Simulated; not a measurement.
## Angle-resolved view of monolayer H-MoSe2

Wanted: the bands by layer, the work function or ionisation potential, and valence spectra of monolayer H-MoSe2.

What experiments report for this system:
- Band energy, valence band apex at K against Fermi level: -2.09 eV (ARPES, He I; about one layer on sapphire(001), Se cap removed; 300 K; relative to the Fermi level, so depends on doping, substrate and possible charging). “Large-area epitaxial growth of MoSe2 via an incandescent molybdenum source”, 2015, arxiv:1509.02694.
- Band energy, valence band maximum at K above valence band top at Gamma: 0.39 eV (scanning tunneling spectroscopy; MBE-grown single layer on graphite; 77 K; critical points located with help of numerical tunneling simulations; monolayer on graphite). “Probing critical point energies of transition metal dichalcogenides: surprising indirect gap of single layer SL-WSe2”, 2014, arxiv:1412.8487.
- Band energy, valence band 2 along Gamma-K, upper flat region, depth below VBM: 1.08 eV (ARPES, 70 eV photons; ~0.8 ML film on bilayer graphene/SiC; ARPES from earlier work by some of the same group; 40 K; Flat region of a slightly dispersive band, not a stated high-symmetry point; ARPES from a different measurement than the STS). Quoted in “Observation of giant bandgap renormalization and excitonic effects in a monolayer transition metal dichalcogenide semiconductor”, 2014, arxiv:1404.2331.

Calculated with an electronic-structure code; DFT, PBEsol, plane-wave PAW, default files, scalar-relativistic.

## (1) The structure

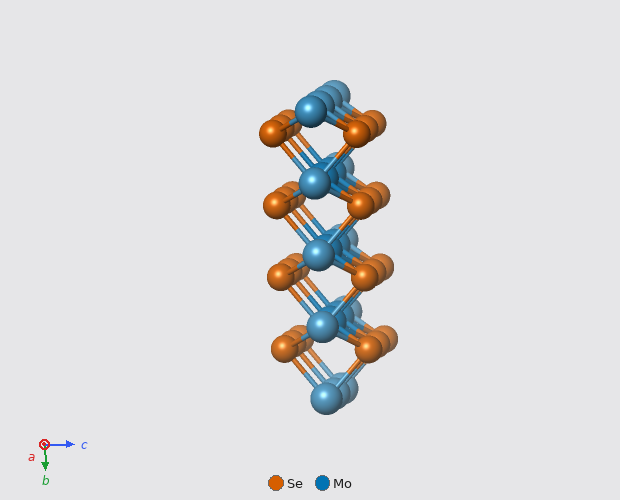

The cell as given, from the side, with the c axis across the page (selenium orange, molybdenum blue). 2×3×1 cells are drawn. Some periodic images of atoms are drawn too.

The cell holds 3 atoms: 2 Se and 1 Mo. Cell: a = 3.292 Å, b = 3.292 Å, c = 18.226 Å, α = 90.0°, β = 90.0°, γ = 120.0°. It derives from MoSe2. How the cell was made: sheets cut from a layered crystal; 1 sheet; fields of 0 to 0.4 V/Å follow. Regions: L1, 1 atom (1 Se); L2, 1 atom (1 Mo); L3, 1 atom (1 Se). Vacuum lies along c.

## (2) Relaxing the atoms

Levels and vacuum steps follow bond lengths, so the atoms are relaxed first. A dispersion term is on.

Input file input.yaml:

```yaml
crystal:
  lattice:
    - [3.292001893, 0.0, 0.0]
    - [-1.646000946, 2.850957268, 0.0]
    - [0.0, 0.0, 18.2255359994]
  atoms:
    - { symbol: Se, position: [0.0, 0.0, 0.588489469] }
    - { symbol: Mo, position: [0.333333333, 0.666666667, 0.499822666] }
    - { symbol: Se, position: [0.0, 0.0, 0.411510531] }
kpoints:
  mp_grid: { grid: [6, 6, 1] }
scf:
  occupations: { method: fermi_dirac, width: 0.02 }
  n_extra_bands: 8
hamiltonian:
  xc: pbesol
  pseudopotentials: { kind: paw }
  dispersion: d3bj
output:
  forces: true
  write_potential: true
  volumetric_format: []
relax:
  f_tol: 0.03
  max_steps: 45
```

On the command line:

```console
$ dft run input.yaml --threads 4 --pin off --max-ram 11264MiB --backend cpu --events-out ev --progress --plain --runs-dir out
```

Numbers of over 12 decimals in the logs are rounded to 6 here.

Log:

```text
scf.n_extra_bands = 8 over 23 filled bands (N_el = 46.0): the run solves 31 bands
Engine: dft, aarch64-unknown-linux-gnu
Pseudopotentials: kind: paw
Pseudopotential: Se, paw, valence charge 16, recommended cutoff 420 eV (normal), Se.paw
Pseudopotential: Mo, paw, valence charge 14, recommended cutoff 420 eV (normal), Mo.paw
Functional definition: PBEsol
  exchange = pbesol_x
  correlation = pbesol_c
Crystal: 3 atoms, lattice volume = 171.053 Å³
Basis set: ecut = 420 eV, 3397 PW (Γ), exchange–correlation on 48×48×250 points (8 copies of the dense FFT grid, shifted against one another)
Bands: 31, of which v1, the nominal top of the filled ones, is band 23 counted from 1 (22 counted from 0)
Symmetry: 6 space group operations
Space group: P3m1 (ITA 156), of the structure as read, at distance tolerance 5.6e-5 Å
k-points: 7 of 36 (time reversal used)
Non-local potential: Se, projectors of the file, l = 0: 2, l = 1: 2, l = 2: 3, l = 3: 1
Non-local potential: Mo, projectors of the file, l = 0: 3, l = 1: 2, l = 2: 2, l = 3: 1
PAW form: soft (Blöchl's): semilocal exchange-correlation on the pseudo side does not see the compensation charge
PAW frozen core: Se, regenerated for the run's functional, and the local potential with it (the file was generated under x = pbe(κ = 0.804, μ = 0.219515), c = pbe(β = 0.066725))
PAW frozen core: Mo, regenerated for the run's functional, and the local potential with it (the file was generated under x = pbe(κ = 0.804, μ = 0.219515), c = pbe(β = 0.066725))
PAW one-centre angular grid: Se, 590 points (default); XC on 64 Gauss nodes
PAW one-centre angular grid: Mo, 590 points (default); XC on 64 Gauss nodes
Initial density: superposition of atomic densities (neutral atoms: chi_scale 0, normalization atom), corrected by the library's trained network
Initial wavefunctions: pseudopotential atomic-orbital guess
Functional: x = pbesol(κ = 0.804, μ = 0.123457), c = pbesol(β = 0.046)
SCF iter   1: F=—  HF=-15748.803768 eV  |F-HF|=—  |Δ(HF+E_count)|=         —  Δρ=3.26e-3  dr2=7.09e-3  ethr=1.77e-3  ⟨swp⟩=9.1  Hψ=1084  notcnv=0
preconditioner: auto → none  [insulator: Δε(μ)=1.448 eV  Ē_g=10.135 eV  σ=0.020 eV  W_gap=1.00  n_scr=12 (ndim 8)  ℏωp=12.0 eV  f_vac=0.639  D(μ)=0.00/eV (n_scr^D=0)  ε∞_Penn≈2.4]
SCF iter   2: F=—  HF=-15748.805863 eV  |F-HF|=—  |Δ(HF+E_count)|=   2.09e-3  Δρ=1.75e-3  dr2=3.65e-3  ethr=1.54e-5  ⟨swp⟩=4.0  Hψ=568  notcnv=0  defer=25
SCF iter   3: F=—  HF=-15748.809849 eV  |F-HF|=—  |Δ(HF+E_count)|=   3.99e-3  Δρ=2.05e-3  dr2=2.20e-2  ethr=7.93e-6  ⟨swp⟩=2.0  Hψ=303  notcnv=0  defer=25  recentre
SCF iter   4: F=—  HF=-15748.807243 eV  |F-HF|=—  |Δ(HF+E_count)|=   2.61e-3  Δρ=4.78e-4  dr2=1.70e-4  ethr=7.93e-6  ⟨swp⟩=2.0  Hψ=273  notcnv=0  defer=25
SCF iter   5: F=—  HF=-15748.807490 eV  |F-HF|=—  |Δ(HF+E_count)|=   2.48e-4  Δρ=2.53e-4  dr2=1.03e-3  ethr=3.70e-7  ⟨swp⟩=3.4  Hψ=435  notcnv=0  defer=25
SCF iter   6: F=—  HF=-15748.807383 eV  |F-HF|=—  |Δ(HF+E_count)|=   1.07e-4  Δρ=4.00e-5  dr2=4.39e-6  ethr=3.70e-7  ⟨swp⟩=2.0  Hψ=246  notcnv=0  defer=25
SCF iter   7: F=-15748.807383 eV  HF=-15748.807383 eV  |F-HF|=6.92e-8  |Δ(HF+E_count)|=   2.41e-9  Δρ=1.35e-5  dr2=1.91e-7  ethr=9.55e-9  ⟨swp⟩=12.0  Hψ=1803  notcnv=0
SCF 1 converged in 7 iterations: F = -15748.807383 eV  dr2 = 1.91e-7
  greatest PAW one-centre occupation: 1.000 electrons in one spin orbital (limit 2), on the Se atom at site 2 (counted from 0), in its partial waves of l = 2
relax step   1: F+E_penalty+E_count = -15748.80738300 eV  Δ(F+E_penalty+E_count) = +0.000e0 eV  max|allowed force component| = 7.366e-1 eV/Å  Δτ_max = 0.0000 Å  (7 SCF iters, dr2 threshold 2.25e-5 eV, accepted)
Initial density: handed on by an earlier stage of this run
Initial wavefunctions: those handed on with the density
iter 1 solved again at ethr=9.40e-5 eV; its pass at ethr=3.10e-3 eV (dr2=4.33e-2 eV) is discarded
SCF iter   1: F=—  HF=-15748.814832 eV  |F-HF|=—  |Δ(HF+E_count)|=         —  Δρ=3.76e-3  dr2=3.81e-2  ethr=9.40e-5  ⟨swp⟩=2.0  Hψ=834  notcnv=0  defer=25
preconditioner: auto → none  [insulator: Δε(μ)=1.528 eV  Ē_g=9.895 eV  σ=0.020 eV  W_gap=1.00  n_scr=12 (ndim 8)  ℏωp=12.0 eV  f_vac=0.630  D(μ)=0.00/eV (n_scr^D=0)  ε∞_Penn≈2.5]
SCF iter   2: F=—  HF=-15748.834679 eV  |F-HF|=—  |Δ(HF+E_count)|=   1.98e-2  Δρ=6.23e-3  dr2=2.19e-1  ethr=8.28e-5  ⟨swp⟩=3.0  Hψ=335  notcnv=0  defer=25  recentre
SCF iter   3: F=—  HF=-15748.810019 eV  |F-HF|=—  |Δ(HF+E_count)|=   2.47e-2  Δρ=2.14e-3  dr2=1.14e-2  ethr=8.28e-5  ⟨swp⟩=3.0  Hψ=337  notcnv=0  defer=25
SCF iter   4: F=—  HF=-15748.808284 eV  |F-HF|=—  |Δ(HF+E_count)|=   1.74e-3  Δρ=4.70e-4  dr2=3.68e-4  ethr=2.49e-5  ⟨swp⟩=2.0  Hψ=290  notcnv=0  defer=25
SCF iter   5: F=—  HF=-15748.808436 eV  |F-HF|=—  |Δ(HF+E_count)|=   1.52e-4  Δρ=3.70e-4  dr2=1.61e-3  ethr=7.99e-7  ⟨swp⟩=2.6  Hψ=299  notcnv=0  defer=25
SCF iter   6: F=—  HF=-15748.808287 eV  |F-HF|=—  |Δ(HF+E_count)|=   1.49e-4  Δρ=9.85e-5  dr2=1.14e-5  ethr=7.99e-7  ⟨swp⟩=2.0  Hψ=249  notcnv=0  defer=25
SCF iter   7: F=-15748.808288 eV  HF=-15748.808288 eV  |F-HF|=2.55e-7  |Δ(HF+E_count)|=   1.39e-6  Δρ=1.64e-5  dr2=4.65e-7  ethr=2.48e-8  ⟨swp⟩=12.0  Hψ=1853  notcnv=0
SCF 2 converged in 7 iterations: F = -15748.808288 eV  dr2 = 4.65e-7
  greatest PAW one-centre occupation: 1.000 electrons in one spin orbital (limit 2), on the Se atom at site 0 (counted from 0), in its partial waves of l = 2
relax step   2: F+E_penalty+E_count = -15748.80828823 eV  Δ(F+E_penalty+E_count) = -9.052e-4 eV  max|allowed force component| = 6.541e-1 eV/Å  Δτ_max = 0.0786 Å  (7 SCF iters, dr2 threshold 3.39e-5 eV, accepted)
SCF iter   1: F=—  HF=-15748.835267 eV  |F-HF|=—  |Δ(HF+E_count)|=         —  Δρ=1.93e-3  dr2=9.61e-3  ethr=2.31e-4  ⟨swp⟩=4.1  Hψ=507  notcnv=0  defer=25
preconditioner: auto → none  [insulator: Δε(μ)=1.480 eV  Ē_g=10.012 eV  σ=0.020 eV  W_gap=1.00  n_scr=12 (ndim 8)  ℏωp=12.0 eV  f_vac=0.637  D(μ)=0.00/eV (n_scr^D=0)  ε∞_Penn≈2.4]
SCF iter   2: F=—  HF=-15748.838916 eV  |F-HF|=—  |Δ(HF+E_count)|=   3.65e-3  Δρ=2.86e-3  dr2=4.45e-2  ethr=2.09e-5  ⟨swp⟩=2.6  Hψ=390  notcnv=0  defer=25
SCF iter   3: F=—  HF=-15748.833600 eV  |F-HF|=—  |Δ(HF+E_count)|=   5.32e-3  Δρ=7.97e-4  dr2=3.11e-3  ethr=2.09e-5  ⟨swp⟩=2.6  Hψ=278  notcnv=0  defer=25
SCF iter   4: F=—  HF=-15748.833244 eV  |F-HF|=—  |Δ(HF+E_count)|=   3.55e-4  Δρ=2.34e-4  dr2=1.42e-4  ethr=6.77e-6  ⟨swp⟩=2.0  Hψ=242  notcnv=0  defer=25
SCF iter   5: F=—  HF=-15748.833314 eV  |F-HF|=—  |Δ(HF+E_count)|=   6.94e-5  Δρ=2.14e-4  dr2=7.53e-4  ethr=3.08e-7  ⟨swp⟩=2.6  Hψ=272  notcnv=0  defer=25
SCF iter   6: F=-15748.833234 eV  HF=-15748.833234 eV  |F-HF|=9.04e-8  |Δ(HF+E_count)|=   7.94e-5  Δρ=4.80e-5  dr2=2.06e-6  ethr=5.81e-8  ⟨swp⟩=11.3  Hψ=1734  notcnv=0
SCF 3 converged in 6 iterations: F = -15748.833234 eV  dr2 = 2.06e-6
relax step   3: F+E_penalty+E_count = -15748.83323436 eV  Δ(F+E_penalty+E_count) = -2.495e-2 eV  max|allowed force component| = 3.679e-2 eV/Å  Δτ_max = 0.0414 Å  (6 SCF iters, dr2 threshold 2.67e-5 eV, accepted)
SCF iter   1: F=—  HF=-15748.833423 eV  |F-HF|=—  |Δ(HF+E_count)|=         —  Δρ=9.07e-5  dr2=1.96e-5  ethr=4.27e-7  ⟨swp⟩=2.3  Hψ=412  notcnv=0  defer=25
preconditioner: auto → none  [insulator: Δε(μ)=1.500 eV  Ē_g=10.018 eV  σ=0.020 eV  W_gap=1.00  n_scr=12 (ndim 8)  ℏωp=12.0 eV  f_vac=0.636  D(μ)=0.00/eV (n_scr^D=0)  ε∞_Penn≈2.4]
SCF iter   2: F=—  HF=-15748.833302 eV  |F-HF|=—  |Δ(HF+E_count)|=   1.21e-4  Δρ=1.18e-4  dr2=7.38e-5  ethr=4.26e-8  ⟨swp⟩=2.0  Hψ=352  notcnv=0  defer=25
SCF iter   3: F=—  HF=-15748.833294 eV  |F-HF|=—  |Δ(HF+E_count)|=   7.86e-6  Δρ=4.58e-5  dr2=1.29e-5  ethr=4.26e-8  ⟨swp⟩=2.0  Hψ=242  notcnv=0  defer=25
SCF iter   4: F=—  HF=-15748.833292 eV  |F-HF|=—  |Δ(HF+E_count)|=   1.62e-6  Δρ=1.32e-5  dr2=7.34e-7  ethr=2.81e-8  ⟨swp⟩=1.9  Hψ=205  notcnv=0  defer=25
SCF iter   5: F=—  HF=-15748.833292 eV  |F-HF|=—  |Δ(HF+E_count)|=   9.00e-9  Δρ=7.91e-6  dr2=1.07e-6  ethr=1.60e-9  ⟨swp⟩=2.1  Hψ=247  notcnv=0  defer=25
SCF iter   6: F=-15748.833292 eV  HF=-15748.833292 eV  |F-HF|=6.09e-9  |Δ(HF+E_count)|=   1.15e-7  Δρ=1.46e-6  dr2=7.18e-9  ethr=2.17e-10  ⟨swp⟩=9.1  Hψ=1362  notcnv=0
SCF 4 converged in 6 iterations: F = -15748.833292 eV  dr2 = 7.18e-9
relax step   4: F+E_penalty+E_count = -15748.83329214 eV  Δ(F+E_penalty+E_count) = -5.778e-5 eV  max|allowed force component| = 1.751e-3 eV/Å  Δτ_max = 0.0019 Å  (6 SCF iters, accepted)
NSCF: frozen V_eff on 7 k-points
the band table was solved once a step of the walk had ended and its energy, with any forces and stress, was formed, with the checks that follow a solve (1344 applications of the Hamiltonian). They found nothing against the state; the energy, forces and stress were not computed again (output.eigenvalues in the input reference)
SCF converged after 6 iterations
Free energy (F): -15748.833292 eV
Harris-Foulkes:  -15748.833292 eV  (|F-HF|=6.09e-9)
Internal energy: -15748.833292 eV  (E = F + TS)
E sigma→0 (E₀):  -15748.833292 eV
Fermi energy:    1.480898 eV
--- Per-component energies (eV) ---
  E_band       = -1333.260454
  E_kinetic    = 679.725881
  E_local      = -37724.992925  (includes V_loc(G=0)·N_el)
  E_nonlocal   = -1039.929512
  E_hartree    = 18443.825768
  E_xc         = -389.891200
  E_vxc        = -425.698430  (∫ρ·V_xc dr)
  E_paw        = -6879.805171  (= ΣΔE_a)
  E_vpaw       = 289.984079  (= ΣTr[D̂ρ^β])
  E_aug_tail   = -0.001148  (compensation charges beyond the density's cutoff)
  E_ewald      = 11160.853570
  E_disp       = -0.844754  (pairwise vdW)
  E_core_change = 2.226200  (= ΣΔE_core)
  E_smearing   = -0.000000  (= −TS)
  E_closure    = -0.000000  (closes the sum)
  Σ components = -15748.833292   (vs F -15748.833292, Δ=0.00e0)
--- Forces (eV/Å), atoms counted from 1 ---
  atom   1  Se    -0.00000000    -0.00000000    -0.00148385
  atom   2  Mo     0.00000000     0.00000000     0.00175772
  atom   3  Se    -0.00000000     0.00000000    -0.00025396
  max |Σ_I F_I| component: 1.99e-5 eV/Å
--- Band table (eV; the first three rows and the last of 7) ---
  k-point 0: bands = [... 19 lower, -1.0936, -0.4429, -0.4429, 0.4867, 3.6721, 3.6721, 3.9522, 3.9522, ... 4 higher]
  k-point 1: bands = [... 19 lower, -1.0928, -0.9797, -0.2566, 0.2880, 2.8817, 3.1175, 3.4453, 4.1634, ... 4 higher]
  k-point 2: bands = [... 19 lower, -1.7696, -0.8981, -0.3020, -0.2824, 2.7358, 2.8019, 3.8131, 4.7410, ... 4 higher]
  k-point 6: bands = [... 19 lower, -2.6930, -2.2321, -1.3649, 0.7315, 2.2303, 3.3774, 3.9240, 5.2572, ... 4 higher]
--- Relaxed structure (4 steps of the walk, 4 accepted, 0 SCFs on fresh bases) ---
  F+E_penalty+E_count = -15748.83329214 eV   max|allowed force component| = 1.751e-3 eV/Å
  atoms:
    - { symbol: Se, position: [-2.3838093197465534e-17, -1.2335811399084736e-17, 0.590524] }
    - { symbol: Mo, position: [0.333333, 0.666667, 0.499939] }
    - { symbol: Se, position: [-2.555266030836084e-17, -1.2335811399084736e-17, 0.409360] }
```

The job ended after 4.8 s (4 threads of Arm Neoverse V1, shared host; peak memory 0.46 GiB).

Step by step:

```csv
step,energy less that of the first step (eV),largest force component (eV/Å)
1,0.0000,0.7366
2,-0.0009,0.6541
3,-0.0259,0.0368
4,-0.0259,0.0018
```

Forces are held to the 6 operations that the run works with; a distortion that breaks them can't arise in this run.

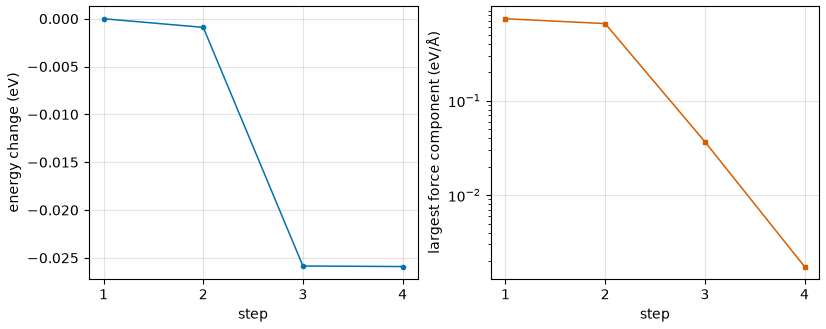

Energy and largest force along the relaxation.

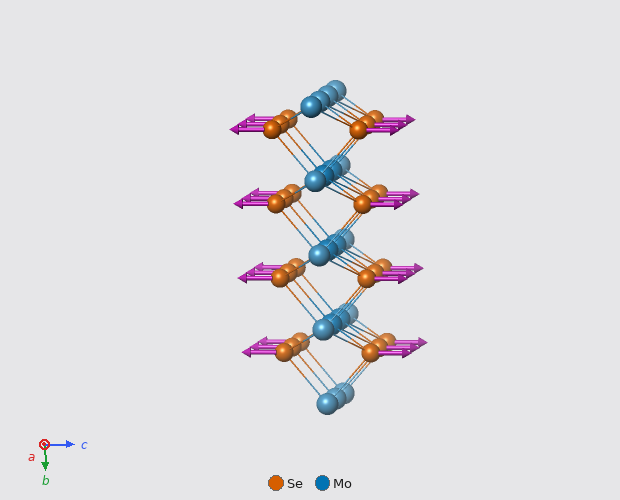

Displacements in the relaxation, exaggerated; the longest in the cell stands for 0.04 Å. 2×3×1 cells are drawn. Some periodic images of atoms are drawn too.

The atoms that moved most (Å):

```csv
atom,dx,dy,dz,length
Se3,0.000,0.000,-0.039,0.039
Se1,0.000,0.000,0.037,0.037
```

Final coordinates:

```cif
data_structure
_symmetry_space_group_name_H-M 'P 1'
_symmetry_Int_Tables_number 1
_cell_length_a 3.2920
_cell_length_b 3.2920
_cell_length_c 18.2255
_cell_angle_alpha 90.000
_cell_angle_beta 90.000
_cell_angle_gamma 120.000
_cell_volume 171.05
loop_
_atom_site_label
_atom_site_type_symbol
_atom_site_fract_x
_atom_site_fract_y
_atom_site_fract_z
_atom_site_occupancy
Se1 Se 0.00000 0.00000 0.59052 1
Mo2 Mo 0.33333 0.66667 0.49994 1
Se3 Se 0.00000 0.00000 0.40936 1
```

A gap read on the k-mesh alone can miss the band edges.

This step gave:

```yaml
free_energy: -15748.8333 eV
fermi_energy: 1.481 eV
symmetry_operations: 6
gap_on_the_k_mesh: 1.499 eV
ionisation_potential_upper_face: 5.395 eV
upper_vacuum_level_less_the_lowest_empty_level_kohn_sham_affinity: 3.896 eV
ionisation_potential_lower_face: 5.395 eV
```

The relaxation ends 8.6 meV an atom lower, with a largest force component of 0.0018 eV/Å.

(Continued in part 2 of 4.)

[Logs are printed without paths, hosts, clocks, repeated set-up lines and the standing remarks that a program may print on its own settings, such as how far it seeks lower states.]

[Hosts, paths, dates, database ids (printed as entryN), source tags and the programs' standing remarks are cut or masked in the printed files.]

[Maps of the electrostatic potential energy from the program leave out the sawtooth potential of an applied field or a dipole correction, so their vacuum need not be flat; work functions include it.]
